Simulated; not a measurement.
# MgO (Periclase, Fm-3m): from the cell to its phonons

Wanted: phonon frequencies of MgO (Periclase, Fm-3m) and what follows from them.

Main program and level: unnamed code; DFT PBEsol, scalar-relativistic, plane waves, PAW.

**Measured values to reproduce.**

“Band gap bowing in NixMg1−xO” (2016, pmc:4977526) quotes from earlier work for MgO, rock-salt (unstrained reference value): lattice constant a (cubic lattice constant, quoted from earlier experiment) 4.212 Å [literature experimental value used as input for Vegard's law in the calculations; sample …].

For MgO, rocksalt (bulk crystal), “Electronic structure of alkaline earth and post-transition metal oxides” (2009, arxiv:0908.1581) quotes earlier work: band gap (literature experimental gap) 7.83 eV [Literature value based on experiment; other listed experimental values range from 7.7 to …].

For MgO, rocksalt (wedged single crystal slab, 295 K), “Infrared Optical Properties of Ferropericlase (Mg1-xFexO): Experiment and Theory” (2007, arxiv:0704.2267) gives, by infrared reflectance, oscillator fit: ε∞ (high-frequency dielectric constant) 2.95 ± 0.1; infrared mode (TO phonon at Gamma (T1u)) 396.5 cm⁻¹.

This is a report of a sequence of runs, with most program output left out.

The database entry behind the starting cell differs from later determinations by our own check (about 0.1 % long), so it need not match the best structure at ambient conditions.

## (1) Set-up

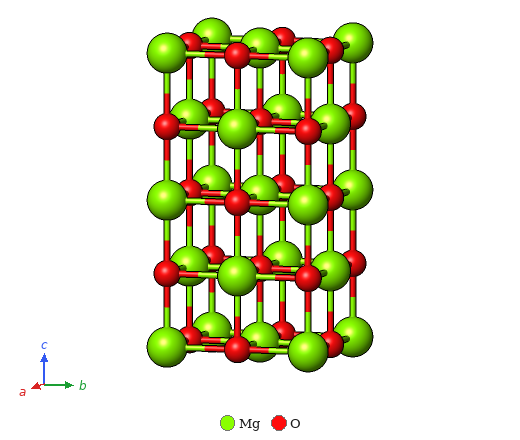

The cell as given, slightly off an axis (magnesium green, oxygen red). 1×1×2 cells are drawn. This picture shows the conventional cell, with its axes. Some periodic images of atoms are drawn too.

## (2) Bringing the structure to rest

The cell and atoms are relaxed, since residual forces and stress would shift the frequencies.

input.yaml reads:

```yaml
crystal:
  lattice:
    - [0.0, 2.1085, 2.1085]
    - [2.1085, 0.0, 2.1085]
    - [2.1085, 2.1085, 0.0]
  atoms:
    - { symbol: Mg, position: [0.0, 0.0, 0.0] }
    - { symbol: O, position: [0.5, 0.5, 0.5] }
kpoints:
  mp_grid: { grid: [8, 8, 8] }
hamiltonian:
  xc: pbesol
scf:
  occupations: { method: gaussian, width: 0.02 }
output:
  forces: true
  stress: true
  eigenvalues: true
relax:
  adjacent_minimum: "off"
  f_tol: 0.005
  max_steps: 80
  cell: { stress_tol: 0.05 }
```

Started as:

```sh
$ dft run input.yaml --threads 4 --pin off --max-ram 7168MiB --backend cpu --events-out ev --progress --plain --runs-dir out
```

The job ended after 1.4 s (4 threads of Intel Xeon Platinum 8259CL at 2.50GHz (Skylake/Cascade Lake), shared host; peak memory 0.34 GiB; 3.8 s of CPU time).

Little changed from the start: no atom moved by 0.005 Å and no cell edge by 0.1 %.

Numbers from this step:

```
pressure           : -0.01566 GPa
gap on the k-mesh  : 4.619 eV
volume per atom    : 9.355 Å³
direct gap on mesh : 4.619 eV
```

In this step the volume went from 9.37 to 9.36 Å³/atom.

## (3) Tight relaxation

Phonons need a cell at rest on their own settings, so the relaxation is repeated with tight tolerances on forces and stress on the k mesh and occupations of the first response run.

input.yaml, the sections that differ from step 2:

```yaml
crystal:
  lattice:
    - [0.0, 2.1071074871, 2.1071074871]
    - [2.1071074871, 0.0, 2.1071074871]
    - [2.1071074871, 2.1071074871, 0.0]
  atoms:
    - { symbol: Mg, position: [0.0, 0.0, 0.0] }
    - { symbol: O, position: [0.5, 0.5, 0.5] }
scf:
  occupations: { method: fixed }
relax:
  adjacent_minimum: "off"
  f_tol: 0.001
  max_steps: 60
  cell: { stress_tol: 0.01 }
# kpoints, hamiltonian, output: as in step 2
```

It took 0.96 s on 4 threads; peak memory 0.33 GiB; 2.5 s of CPU time.

Little changed from the start: no atom moved by 0.005 Å and no cell edge by 0.1 %.

This step gave:

* pressure: -0.009081 GPa
* gap on the k-mesh: 4.620 eV
* direct gap on mesh: 4.620 eV

The forces vanish by symmetry and the pressure is -0.009 GPa, within the tolerances set. The cell now holds 9.35 Å³/atom.

## (4) Linear response at the zone centre

The zone centre comes first: it holds the modes that light can see, as far as symmetry allows. The response to a homogeneous field gives the Born charges and the dielectric tensor.

input.yaml, the sections that differ from step 3:

```yaml
crystal:
  lattice:
    - [0.0, 2.1070782909, 2.1070782909]
    - [2.1070782909, 0.0, 2.1070782909]
    - [2.1070782909, 2.1070782909, 0.0]
  atoms:
    - { symbol: Mg, position: [0.0, 0.0, 0.0] }
    - { symbol: O, position: [0.5, 0.5, 0.5] }
output:
  eigenvalues: true
phonons:
  method: dfpt
  dielectric: true
  rigid_motions: translations
# kpoints, hamiltonian, scf: as in step 3
# relax: removed
```

Wall time 6.3 s (4 threads); peak memory 0.46 GiB.

This step gave:

* sum-rule residual before enforcement: 2.11e-4 eV/Å²
* miss of the charge sum rule: 7.55e-4 e
* estimated error of the dielectric tensor: 0.007139
* estimated error of the Born charges: 0.01102 e
* point group: m-3m
* highest optical mode at the zone centre (no LO-TO term): 387.5 cm⁻¹
* lowest optical zone-centre mode: 387.5 cm⁻¹
* mean high-frequency dielectric constant: 3.246
* largest Born charge (third of the trace): 1.980 e
* mean static dielectric constant: 10.36
* top of the zone-centre spectrum with the field: 692.4 cm⁻¹

Without the LO-TO term. Patterns of degenerate modes are one choice out of their space. Modes at Γ, with each element's share of the kinetic energy:

```
mode  frequency (cm⁻¹)  symmetry  Mg %  O %
   1               0.0  acoustic    60   40
   2               0.0  acoustic    60   40
   3               0.0  acoustic    60   40
   4             387.5       T1u    40   60
   5             387.5       T1u    40   60
   6             387.5       T1u    40   60
```

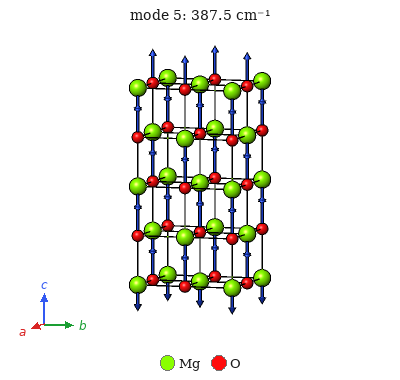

Displacement patterns of mode 5 at Γ; arrows are exaggerated. 1×1×2 conventional cells are drawn. Some periodic images of atoms are drawn too.

Optical modes at the zone centre, without and with the macroscopic field of the longitudinal modes; each column is sorted by frequency, so a row need not hold one and the same mode. Modes with and without the field, by row:

```
rank among optical modes  no field (cm⁻¹)  q along (1, 0, 0) (cm⁻¹)
                       1            387.5                     387.5
                       2            387.5                     387.5
                       3            387.5                     692.4
```

Born charge (rows field, columns displacement) (e), principal values of the symmetric part by kind of site:

```
atom  atoms with these values    low  middle   high   mean
 Mg1                        1   1.98    1.98   1.98   1.98
  O2                        1  -1.98   -1.98  -1.98  -1.98
```

In full for Mg1:

```
1.98 0.00 0.00
0.00 1.98 0.00
0.00 0.00 1.98
```

High-frequency dielectric tensor:

```
3.25 0.00 0.00
0.00 3.25 0.00
0.00 0.00 3.25
```

Static dielectric tensor (ions relaxed, fixed cell):

```
10.36  0.00  0.00
 0.00 10.36  0.00
 0.00  0.00 10.36
```

Transverse modes. Lines of the infrared spectrum (strongest = 100):

```
position (cm⁻¹)  label  relative intensity
            388    T1u                 100
```

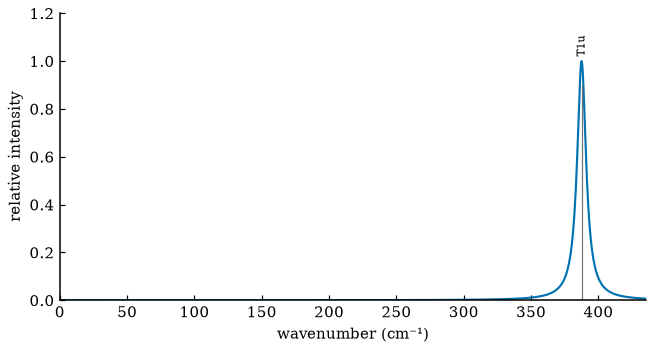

The infrared spectrum, broadened with Lorentzians of width 8 cm⁻¹; bars mark the lines.

Before it was imposed, the acoustic sum rule was missed by 2.1e-4 eV/Å² and the charge sum rule by 7.6e-4 e. Small misses are needed for a sound result but don't prove that mesh and cutoff are converged. The lowest optical mode is real, 388 cm⁻¹.

## (5) Phonons on a q mesh

Stability and thermal properties need the whole zone. Linear response on a 4×4×4 q mesh gives force constants as far as a supercell of that size would, and the tensors from the zone-centre run are typed in so that the long-range dipole term is interpolated apart.

input.yaml, the sections that differ from step 4:

```yaml
phonons:
  method: dfpt
  qmesh: [4, 4, 4]
  temperatures: { t_max: 1000, t_step: 50 }
  qpath:
    path:
      - [[0.0, 0.0, 0.0], [0.5, 0.0, 0.5], [0.625, 0.25, 0.625]]
      - [[0.375, 0.375, 0.75], [0.0, 0.0, 0.0], [0.5, 0.5, 0.5], [0.5, 0.25, 0.75], [0.5, 0.0, 0.5]]
    npoints: 10
  non_analytic_term:
    high_frequency_dielectric_tensor: [[3.246, 0.0, 0.0], [0.0, 3.246, 0.0], [0.0, 0.0, 3.246]]
    born_effective_charges:
      - { species: Mg, tensor: [[1.9801, 0.0, 0.0], [0.0, 1.9801, 0.0], [0.0, 0.0, 1.9801]] }
      - { species: O, tensor: [[-1.9801, 0.0, 0.0], [0.0, -1.9801, 0.0], [0.0, 0.0, -1.9801]] }
    source: "zone-centre run at this cell"
# crystal, kpoints, hamiltonian, scf, output: as in step 4
```

Wall time 24 s (4 threads); peak memory 0.63 GiB.

This step gave:

```
sum-rule residual before enforcement                    : 2.39e-5 eV/Å²
lowest frequency on the path                            : 0 cm⁻¹
highest frequency on the path or at a solved wavevector : 692.4 cm⁻¹
mean frequency                                          : 388.4 cm⁻¹
Debye temperature (second moment)                       : 751 K
logarithmic mean frequency                              : 370.6 cm⁻¹
lowest mode on the q mesh (acoustic modes at Γ apart)   : 179.4 cm⁻¹
zero-point energy per atom                              : 72.23 meV
heat capacity at 300 K                                  : 18.68 J/(mol atoms K)
vibrational entropy at 300 K                            : 14.09 J/(mol atoms K)
```

Frequencies (cm⁻¹) solved at each irreducible wavevector; negative means imaginary. Frequencies by wavevector, by row:

```
q in reciprocal lattice units  star  mode 1  mode 2  mode 3  mode 4  mode 5  mode 6
                        0 0 0     1       0       0       0   387.5   387.5   387.5
                     0 0 0.25     8   179.4   179.4   320.1   378.5   378.5   660.1
                     0 0 -0.5     4   271.3   271.3   353.2   353.2   537.4   555.9
                  0 0.25 0.25     6   213.3   213.3   319.6   411.4   411.4     606
                  0 0.25 -0.5    24   275.2   322.5     401   429.3   438.1   542.5
                 0 0.25 -0.25    12   261.2   314.2   362.6   404.8   448.3   573.9
                  0 -0.5 -0.5     3   284.4   284.4   414.9   436.6   436.6   534.5
              0.25 -0.5 -0.25     6   340.3   368.4   368.4   431.4   486.9   486.9
```

Interpolated from a 4×4×4 q mesh, with the LO-TO term (at Γ the limit along the path; where Γ stands inside the path, tables give the limit on arrival). Phonon branches along the path, in cm⁻¹:

```
    point  branch 1  branch 2  branch 3  branch 4  branch 5  branch 6
        Γ         0         0         0       388       388       692
        X       284       284       415       436       436       534
        U       290       379       391       406       479       510
jump to K       290       379       391       406       479       510
        Γ         0         0         0       388       388       692
        L       271       271       353       353       537       556
        W       340       368       368       431       487       487
        X       284       284       415       436       436       534
```

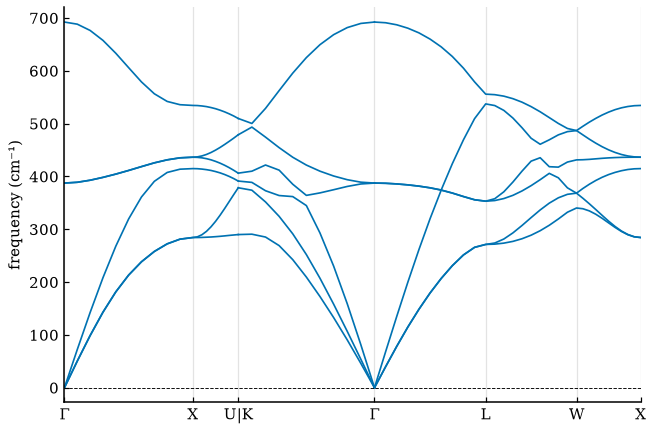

Phonon branches along the path.

The phonon density of states has structure finer than the step of the table below, so its rows give means over 50 cm⁻¹, whole bins alone (the curve runs from 5 to 695 cm⁻¹). Peaks (cm⁻¹: height): 285.0: 0.0255, 405.0: 0.0383, 535.0: 0.0113.

Tetrahedra on a 28×28×28 mesh, mean over bins of 10 cm-1. Interpolated from a 4×4×4 q mesh. The phonon density of states by wavenumber; means over each step:

```
wavenumber (cm⁻¹)  phonon density of states (1/cm⁻¹/cell)
               50                                  1.8e-4
              100                                  7.5e-4
              150                                 0.00195
              200                                 0.00441
              250                                  0.0115
              300                                  0.0176
              350                                  0.0139
              400                                  0.0314
              450                                  0.0153
              500                                 0.00687
              550                                 0.00855
              600                                 0.00447
              650                                 0.00267
```

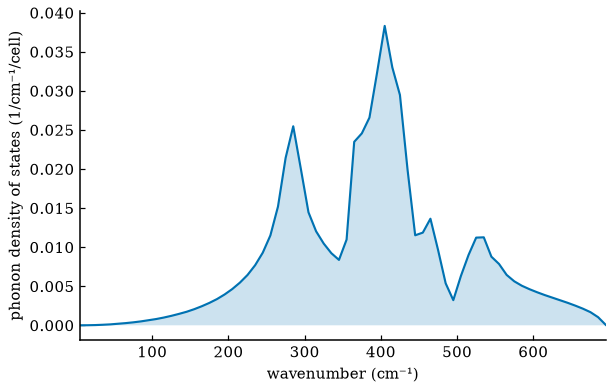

Phonon density of states, plotted against wavenumber.

The partial phonon density of states has structure finer than the step of the table below, so its rows give means over 50 cm⁻¹, whole bins alone (the curve runs from -10 to 722 cm⁻¹). Peaks (cm⁻¹: height): Mg 284.6: 0.0217, 404.3: 0.0176; O 399.7: 0.0198, 528.6: 0.0106.

Phonopy on the run's constants, 21x21x21 mesh, Gaussian sigma 5.2 cm-1. Interpolated from a 4×4×4 q mesh. The partial phonon density of states by wavenumber; means over each step; values in 1/cm⁻¹/cell:

```
wavenumber (cm⁻¹)       Mg        O
               50   1.2e-4   7.8e-5
              100   4.7e-4   2.8e-4
              150  0.00130   6.9e-4
              200  0.00312  0.00125
              250  0.00959  0.00193
              300   0.0158  0.00169
              350  0.00759  0.00640
              400   0.0124   0.0188
              450  0.00439   0.0110
              500  0.00136  0.00563
              550  0.00115  0.00735
              600  0.00147  0.00301
              650  0.00103  0.00164
```

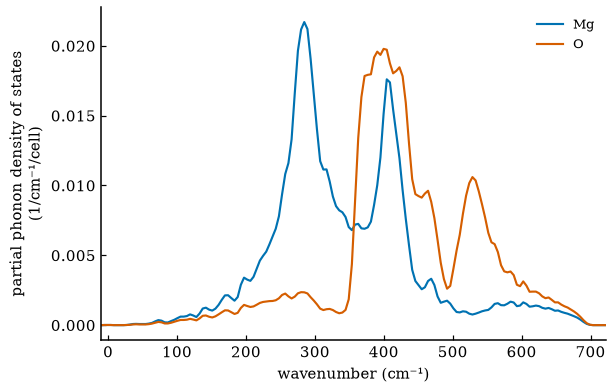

Partial phonon density of states against wavenumber.

Second derivatives of the energy by pair, one row for each kind of neighbour of each atom listed. Each entry sums the pair over the periodic images of the supercell that the q mesh stands for, and in a polar crystal it holds the long-range dipole part too. Force constants by pair, by row:

```
atom  neighbour  distance (Å)  third of the trace (eV/Å²)  along the pair's line (eV/Å²)
 Mg1     itself             0                       11.43                              –
 Mg1          O         2.107                      -1.384                         -1.409
 Mg1         Mg          2.98                     -0.1717                         -2.145
 Mg1          O          3.65                     -0.0293                         0.6002
 Mg1         Mg         4.214                     -0.2604                        -0.7897
 Mg1          O         4.712                      0.0699                         0.4162
 Mg1         Mg         5.161                     -0.0442                        -0.2881
 Mg1         Mg          5.96                     -0.0027                        -0.2937
 Mg1          O         6.321                      0.0737                         0.1403
  O2     itself             0                        11.6                              –
  O2         Mg         2.107                      -1.384                         -1.409
  O2          O          2.98                     -0.2963                         -1.745
  O2         Mg          3.65                     -0.0293                         0.6002
  O2          O         4.214                     -0.0131                        -0.3443
  O2         Mg         4.712                      0.0699                         0.4162
  O2          O         5.161                     -0.0484                        -0.2692
  O2          O          5.96                     -0.1306                        -0.4975
  O2         Mg         6.321                      0.0737                         0.1403
```

Harmonic thermodynamic functions per atom, from the density of states. Interpolated from a 4×4×4 q mesh. Thermodynamic functions, by row:

```
T (K)  F_vib (meV/atom)  S (J/mol-atom/K)  C_V (J/mol-atom/K)
    0             72.23                 0                   0
   50             72.21              0.13               0.467
  100             71.89               1.4               4.229
  200             67.51             7.462               13.71
  300             56.29             14.09               18.68
  400             38.63             19.83               21.09
  500             15.49             24.69               22.36
  600             -12.3             28.83                23.1
  700            -44.09             32.43               23.57
  800            -79.38              35.6               23.88
  900            -117.8             38.43                24.1
 1000            -158.9             40.98               24.25
```

Harmonic mean-square displacement, third of the trace. Interpolated from a 4×4×4 q mesh. Mean square displacements, by row:

```
T (K)  Mg1 U_eq (Å²)  O2 U_eq (Å²)
    0        0.00223       0.00264
  100         0.0024       0.00277
  300        0.00402       0.00405
  600        0.00726       0.00695
```

Symmetry leaves 8 wavevectors to solve. The lowest mode among them, the acoustic zeros apart, lies at q = (0, 0, 0.25) and is real, 179 cm⁻¹.

## (6) What came out

```yaml
space_group_after_relaxation_within_0p01_a: Fm-3m
volume_per_atom: 9.35 Å³
gap_on_the_k_mesh: 4.62 eV
highest_optical_mode_at_the_zone_centre_no_lo_to_term: 388 cm⁻¹
top_of_the_zone_centre_spectrum_with_the_field: 692 cm⁻¹
lowest_optical_zone_centre_mode: 388 cm⁻¹
mean_high_frequency_dielectric_constant: 3.25
mean_static_dielectric_constant: 10.4
largest_born_charge_third_of_the_trace: 1.98 e
lowest_mode_on_the_q_mesh_acoustic_modes_at_gamma_apart: 179 cm⁻¹
highest_frequency_on_the_path_or_at_a_solved_wavevector: 692 cm⁻¹
zero_point_energy_per_atom: 72.2 meV
heat_capacity_at_300_k: 18.7 J/(mol atoms K)
vibrational_entropy_at_300_k: 14.1 J/(mol atoms K)
debye_temperature_second_moment: 751 K
imaginary_modes_on_the_4x4x4_q_mesh: none
```

The structure is a minimum as far as tested: no mode is imaginary at the 8 irreducible wavevectors of the 4×4×4 mesh, and the softest away from the acoustic zeros lies at 179 cm⁻¹. Without the field, the optical modes at Γ form one degenerate level at 388 cm⁻¹. With the macroscopic field of the longitudinal modes the top of the zone-centre spectrum lies at 692 cm⁻¹, against 388 cm⁻¹ without it. Lattice motion raises the mean dielectric constant from 3.246 to 10.36. The strongest infrared line is at 388 cm⁻¹. These are harmonic frequencies at zero temperature: anharmonic shifts, linewidths and thermal expansion are left out.

Calculation against experiment:

```
                                      quantity  measured      PBEsol, PAW
                        lattice constant a (Å)     4.212   4.214 (+0.1 %)
                     band gap (least gap) (eV)      7.83  4.62 (-3.21 eV)
                       ε∞ (mean of the tensor)      2.95   3.25 (+10.0 %)
infrared mode, TO phonon at Gamma (T1u) (cm⁻¹)     396.5     388 (-2.3 %)
```

Measured values from pmc:4977526 (2016), arxiv:0908.1581 (2009) and arxiv:0704.2267 (2007).

How well it matches: The lattice constant a is off by +0.1 %: good agreement. The band gap is off by -3.21 eV: a clear miss. Local and semilocal functionals usually give gaps below the measured ones. Zero-point and thermal motion shift the measured gap. The ε∞ is off by +10.0 %: fair agreement. The infrared mode is off by -2.3 %: good agreement. The grades are ours: good and fair within 0.7 and 1.5 % for the lattice constant a, 7 and 18 % for the ε∞ and 3 and 7 % for the infrared mode. Zero-point motion and thermal expansion (measured at up to 295 K) are not in the computed lattice constants and infrared mode.

[Logs are printed without paths, hosts, clocks, repeated set-up lines and the standing remarks that a program may print on its own settings, such as how far it seeks lower states.]

[Hosts, paths, dates, database ids (printed as entryN), source tags and the programs' standing remarks are cut or masked in the printed files.]
